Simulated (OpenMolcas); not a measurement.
**One shape, several levels: OH (SMILES [OH])**

We compute a comparison of 3 runs (ROHF/6-31G, UPBE0/6-31G, ROMP2/6-31G) of OH. 

The calculation is run with OpenMolcas 26.06.

**What is known from experiment.**

The best established values for the free radical concern the A ²Σ⁺–X ²Π transition. Comb-referenced laser-induced fluorescence on a cold molecular beam puts the v = 0 origin of A at 971954529.2 MHz for ¹⁶OH and at 973940524.8 MHz for ¹⁶OD, the latter with errors of 0.021 and 0.062 MHz [1]. These are origins of an effective Hamiltonian written in N². The stretch is softer in A than in X, so zero-point energy lowers the origin by roughly 280 cm⁻¹ in OH and 200 cm⁻¹ in OD relative to the difference between the potential minima.

For OD, a fit to earlier term values gives 32528.873 cm⁻¹, counted from the lowest X level [2]. This is about 42 cm⁻¹ above the beam value because the zero of energy differs.

The rotational constants of A (v = 0) are 508601.5809 ± 0.0053 MHz for OH and 271124.841 ± 0.013 MHz for OD [1]. For X (v = 0), a global fit from earlier work gives 555661.4693 and 296158.6891 MHz [1], while another set based on earlier data has 18.5504 and 9.8831 cm⁻¹ [2]. The two OH values differ by about 0.016 cm⁻¹, probably through the form of the Hamiltonian. The spin-orbit constant of X in OH, also from earlier data, is −139.0746 cm⁻¹ [2].

Hyperfine constants of A (v = 0) come from fits that join the beam lines to earlier splittings. For the proton, b_F is 772.077 ± 0.026 MHz and c is 161.732 ± 0.068 MHz; for the deuteron they are 118.468 ± 0.020 and 24.863 ± 0.056 MHz, with eQq₀ = 0.277 ± 0.026 MHz [1]. The ratios of H to D, near 6.5, are those expected from the nuclear moments.

The D ²Σ⁻ state was measured by vacuum-ultraviolet Fourier-transform absorption in discharges through water vapour and helium. Counted from the lowest X level, its v = 0 and v = 1 origins are 81798.3457 ± 0.0084 and 84361.745 ± 0.033 cm⁻¹ in OH, and 81904.8700 ± 0.0092 and 83813.5024 ± 0.0059 cm⁻¹ in OD [2]. The vibrational intervals are thus 2563.40 and 1908.63 cm⁻¹. In OD, B is 8.22893 ± 0.00045 cm⁻¹ for v = 0 and 8.0568 ± 0.0059 cm⁻¹ for v = 1 [2].

Matrix values are less direct. The OH stretch lies at 3548.5 cm⁻¹ in irradiated, carbon-doped solid argon at 10 K [4]. A harmonic frequency for the free radical should be roughly 190 cm⁻¹ higher, mostly through anharmonicity, with some 20 cm⁻¹ due to the matrix. In solid neon at 7 K, OH from photolysed trace water shows sharp lines at 308 and 283 nm [3], which match the 0–0 and 1–0 bands of A–X.

The most doubtful value for structural comparison is B = 15.201 ± 0.014 cm⁻¹ for D (v = 0) in OH, a locally perturbed level fitted with higher-order terms [2]. It is about two per cent below what mass scaling from OD gives.

Sources

[1] "Precision spectra of $A\, ^2\Sigma^+,v'=0 \leftarrow X\, ^2\Pi_{3/2},v''=0,J''=3/2$ transitions in $^{16}$OH and $^{16}$OD" (2018, arXiv:1805.10194)
[2] "High-resolution one-photon absorption spectroscopy of the $D\,{}^2\Sigma^- \leftarrow X\,{}^2\Pi$ system of radical OH and OD" (2017, arXiv:1709.02509)
[3] "Can neutral and ionized PAHs be carriers of the UV extinction bump and the diffuse interstellar bands?" (2011, arXiv:1108.2972)
[4] "Laboratory experiments on the low temperature formation of carbonaceous grains in the ISM" (2017, arXiv:1710.08445)

This is context; the session makes no direct comparison.

### Step 1. The system as given

OH: 2 atoms, total charge 0, spin state doublet. As SMILES, `[OH]`. The O1–H2 distance was set to 1.460 Å, away from the relaxed value.

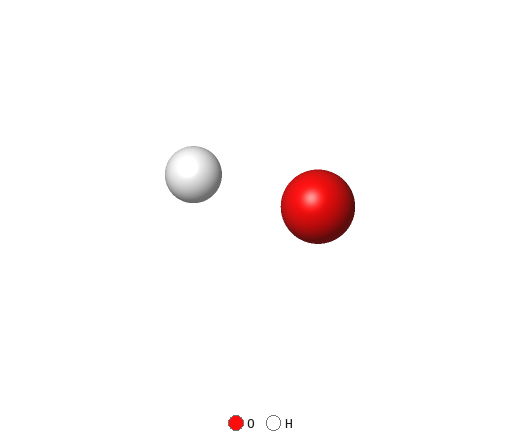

The structure, seen from a chosen angle (oxygen red, hydrogen white).

### Step 2. A single-point energy at ROHF/6-31G (run 1)

Contents of step1.inp:

```
* HO Hartree-Fock

&gateway
 baslib=$CurrDir
 coord
 2
 angstrom
 O        0.831754      -0.266298       0.429097
 H       -0.415880       0.133150      -0.214550
 basis=6-31G
 group=NoSym

&seward

&scf
 uhf
 spin=2
 prorbitals=1 1

&rasscf
 fileorb=$Project.UnaOrb
 spin=2
 nactel=1 0 0
 inactive=4
 ras2=1
 outorbitals=Canonical
 orblisting=Nothing
```

The basis set 6-31G is read from a file made from the Basis Set Exchange's data (not shown).

Started as:

```console
$ export MOLCAS_MEM=1860
$ pymolcas step1.inp > step1.log
```

Standard output:

```text
--- Start Module: gateway ---
[...]
--- Stop Module: gateway /rc=_RC_ALL_IS_WELL_ ---
[...]
      Basis functions           11
[...]
--- Start Module: scf ---
[...]
       Convergence after  16 Iterations
[...]
::    Total SCF energy                                -75.2691189365
[...]
      Total spin, S                                     0.5399510095
[...]
--- Stop Module: scf /rc=_RC_ALL_IS_WELL_ ---
--- Start Module: rasscf ---
[...]
      Number of active orbitals                  1
[...]
      Spin quantum number                      0.5
[...]
      Active orbitals                            1
[...]
      Number of CSFs                             1
[...]
      Number of root(s) required                 1
[...]
      Convergence after  7 iterations
[...]
      printout of CI-coefficients larger than  0.05 for root  1
      energy=     -75.270952
      conf/sym  1     Coeff  Weight
             1  u   1.00000 1.00000
      Natural orbitals and occupation numbers for root  1
      sym 1:   1.000000
      ************************************************************************************************************************
      *                                                    Final results                                                     *
[...]
::    RASSCF root number  1 Total energy:    -75.27095156
[...]
      Total electronic charge=    9.000000
      Total            charge=   -0.000000
[...]
      Dipole Moment (debye):
      Origin of the operator (angstrom)=    0.7578   -0.2426    0.3909
                   X= -1.8036E+00               Y=  5.7743E-01               Z= -9.3044E-01           Total=  2.1100E+00
      Quadrupole Moment (debye*angstrom):
[...]
--- Stop Module: rasscf /rc=_RC_ALL_IS_WELL_ ---
[...]
```

It took 2.4 s on 1 thread of Arm Neoverse V1, shared host; peak memory 0.37 GiB.

### Step 3. A single-point energy at UPBE0/6-31G (run 2)

Contents of calc.inp:

```
>>> EXPORT MOLCAS_PRINT=2

&gateway
 baslib
 $CurrDir
 coord
 2
 angstrom
 O        0.831754      -0.266298       0.429097
 H       -0.415880       0.133150      -0.214550
 basis
 6-31G
 group
 NoSym

&seward
 gridinput
 Grid=UltraFine
 End of Grid

&scf
 uhf
 spin
 2
 ksdft
 PBE0
 thresholds
 1e-10 1e-07 1e-07 1e-05
 prorbitals
 1 1
```

The basis set 6-31G is read from a file made from the Basis Set Exchange's data (not shown).

Started as:

```console
$ export MOLCAS_MEM=1860
$ pymolcas calc.inp > calc.log
```

Standard output:

```text
--- Start Module: gateway ---
[...]
--- Stop Module: gateway /rc=_RC_ALL_IS_WELL_ ---
--- Start Module: seward ---
[...]
      Basis functions           11
--- Stop Module: seward /rc=_RC_ALL_IS_WELL_ ---
--- Start Module: scf ---
[...]
       Convergence after  12 Iterations
[...]
::    Total KS-DFT energy                             -75.5564083729
[...]
      Total spin, S                                     0.5230951987
[...]
      Total electronic charge=    9.000000
      Total            charge=   -0.000000
[...]
      Dipole Moment (debye):
      Origin of the operator (angstrom)=    0.7578   -0.2426    0.3909
                   X= -1.5639E+00               Y=  5.0070E-01               Z= -8.0679E-01           Total=  1.8296E+00
      Quadrupole Moment (debye*angstrom):
[...]
--- Stop Module: scf /rc=_RC_ALL_IS_WELL_ ---
[...]
```

It took 3.3 s on 1 thread of Arm Neoverse V1, shared host; peak memory 0.37 GiB.

### Step 4. The energy at ROMP2/6-31G (run 3)

Contents of calc.input:

```
* HO ROMP2

&GATEWAY
 BasLib
 $CurrDir
 Coord
 2
 angstrom
 O        0.831754      -0.266298       0.429097
 H       -0.415880       0.133150      -0.214550
 Basis
 6-31G
 Group
 NoSym

&SEWARD

&SCF
 UHF
 Spin
 2
 Thresholds
 1e-10 1e-07 1e-07 1e-05
 PrOrbitals
 1 1

&RASSCF
 FileOrb
 $Project.UnaOrb
 Spin
 2
 Nactel
 1 0 0
 Inactive
 4
 Ras2
 1
 OutOrbitals
 Canonical
 OrbListing
 Nothing

&CASPT2
 IPEA
 0.0
 Frozen
 1
```

The basis set 6-31G is read from a file made from the Basis Set Exchange's data (not shown).

Started as:

```console
$ export MOLCAS_MEM=1860
$ pymolcas calc.input > calc.log
```

Standard output:

```text
--- Start Module: gateway ---
[...]
--- Stop Module: gateway /rc=_RC_ALL_IS_WELL_ ---
[...]
      Basis functions           11
[...]
       Convergence after  21 Iterations
[...]
::    Total SCF energy                                -75.2691189266
[...]
      Total spin, S                                     0.5401367859
[...]
--- Start Module: rasscf ---
[...]
      Number of active orbitals                  1
[...]
      Spin quantum number                      0.5
[...]
      Active orbitals                            1
[...]
      Number of CSFs                             1
[...]
      Number of root(s) required                 1
[...]
      Convergence after  7 iterations
[...]
      printout of CI-coefficients larger than  0.05 for root  1
      energy=     -75.270952
      conf/sym  1     Coeff  Weight
             1  u   1.00000 1.00000
      Natural orbitals and occupation numbers for root  1
      sym 1:   1.000000
      ************************************************************************************************************************
      *                                                    Final results                                                     *
[...]
::    RASSCF root number  1 Total energy:    -75.27095156
[...]
      Total electronic charge=    9.000000
      Total            charge=   -0.000000
[...]
      Dipole Moment (debye):
      Origin of the operator (angstrom)=    0.7578   -0.2426    0.3909
                   X= -1.8036E+00               Y=  5.7743E-01               Z= -9.3044E-01           Total=  2.1100E+00
      Quadrupole Moment (debye*angstrom):
[...]
--- Stop Module: rasscf /rc=_RC_ALL_IS_WELL_ ---
--- Start Module: caspt2 ---
[...]
      E2 (Variational):          -0.1132797082
      Total energy:             -75.3842312654
[...]
      Reference weight:           0.95357
[...]
::    CASPT2 Root  1     Total energy:    -75.38423127
[...]
```

Run time: 2.6 s. Hardware: 1 thread of Arm Neoverse V1, shared host; peak memory 0.37 GiB.

### Step 5. The series

| run | level | integration grid | SCF convergence threshold | frozen core orbitals | energy (Eh) | dipole moment (D) | wall time |
| --- | --- | --- | --- | --- | --- | --- | --- |
| 1 | ROHF/6-31G | – | – | – | -75.270952 | 2.11 | 2.4 s |
| 2 | UPBE0/6-31G | UltraFine | 1e-10 | – | -75.556408 | 1.83 | 3.3 s |
| 3 | ROMP2/6-31G | – | 1e-10 | 1 | -75.384231 | – | 2.6 s |

### Step 6. Outcome

| quantity | value |
| --- | --- |
| run 3: total energy | -75.38423 Eh |

All runs together took 8.2 s, the longest 3.3 s.
